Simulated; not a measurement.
# V2O5 (Pmmn): refractive index against wavelength

The refractive index of V2O5 (Pmmn) along x below the direct gap (2.44 eV on the mesh) is read from one computed spectrum, n = √(Re ε). x, y and z are the Cartesian axes of the input cell.

Cell: a, b, c = 3.564, 11.512, 4.368 Å (primitive vectors), 14 atoms.

Method: PBEsol+U, independent particles, k-mesh 6×2×6 with interpolation inside its cells, Gaussian parameter 0.1 eV.

Launch of the response step: `dft run input.yaml --threads 8 --pin off --max-ram 16384MiB --backend cpu --events-out ev --progress --plain --runs-dir out`. The run took 93 s, on 8 threads of Arm Neoverse V1, with other jobs on the host.

```
wavelength (nm)  photon energy E (eV)       n
           3000                 0.413  2.3850
           2000                 0.620  2.3948
           1550                 0.800  2.4068
           1310                 0.946  2.4194
           1064                 1.165  2.4434
            850                 1.459       ?
```

In the single-oscillator model n² − 1 = E₀E_d/(E₀² − E²), so 1/(n² − 1) = E₀/E_d − E²/(E₀E_d) is linear in E².

Working, on the rows shown:

| x = E² (eV²) | y = 1/(n² − 1) |
| --- | --- |
| 0.170801 | 0.2133 |
| 0.384302 | 0.21119 |
| 0.639837 | 0.208651 |
| 0.895757 | 0.206037 |
| 1.35784 | 0.201199 |

Means: x̄ = 0.68971, ȳ = 0.20808. Σ(x − x̄)(y − ȳ) = -0.008706, Σ(x − x̄)² = 0.8539. Slope = -0.008706 / 0.8539 = -0.0102; intercept = ȳ − slope · x̄ = 0.21511. Turned back into n, the line misses the rows shown by at most 0.00033.

Question: What does the fit predict for the withheld row, and how well does it do?

Answer: At x = 2.1276 the line gives y = 0.19342, that is 2.4840. The run gave 2.4876, so the extrapolation is off by 0.0036, 4 % of the range in the table.

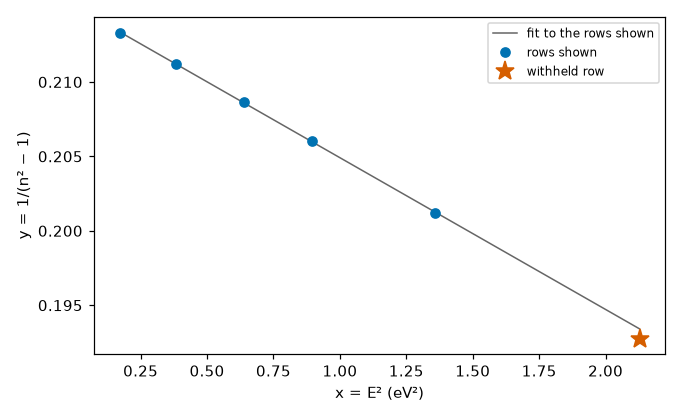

Refitted with all rows, the slope is -0.01051 and the intercept 0.21528. These give E₀ = √(intercept/−slope) = 4.53 eV and E_d = E₀/intercept = 21.0 eV; E₀ is 1.9 times the direct gap. The electronic limit at long wavelengths, without lattice vibrations, is n = √(1 + 1/intercept) = 2.376. Excitons are left out and so are local fields; PBEsol gaps are as a rule too small.

[Logs are printed without paths, hosts, clocks, repeated set-up lines and the standing remarks that a program may print on its own settings, such as how far it seeks lower states.]
